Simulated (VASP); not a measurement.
# The crystal structure of LuN

LuN in the cubic space group Fm3̄m; a = 4.715 Å. The picture shows the structure after relaxing cell and atoms with r²SCAN with rVV10 dispersion in VASP.

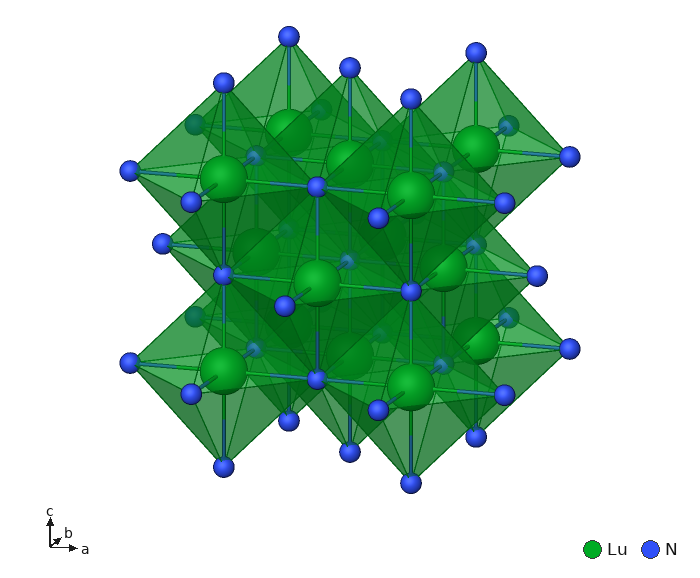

The Lu atoms sit inside the shaded polyhedra. The frame is the conventional cell. Atoms beyond the cell are drawn where they complete the neighbours of those inside.

Around each Lu lie six N, at the corners of a regular octahedron, 2.36 Å away. The LuN₆ octahedra share edges and corners with one another. Each N is bound to six Lu. Taken together, the bonds run through the whole crystal in three dimensions.

The conventional cell holds 4 formula units in 104.8 Å³, which makes a density of 11.97 g/cm³.

Cost of the run (VASP, cell relaxation, r2SCAN+rVV10, LuN, 2 atoms, k-mesh 8×8×8, cutoff 520 eV): 2.2 min of wall time on 2 MPI ranks of AMD EPYC 9R45 (Zen 5), shared host.
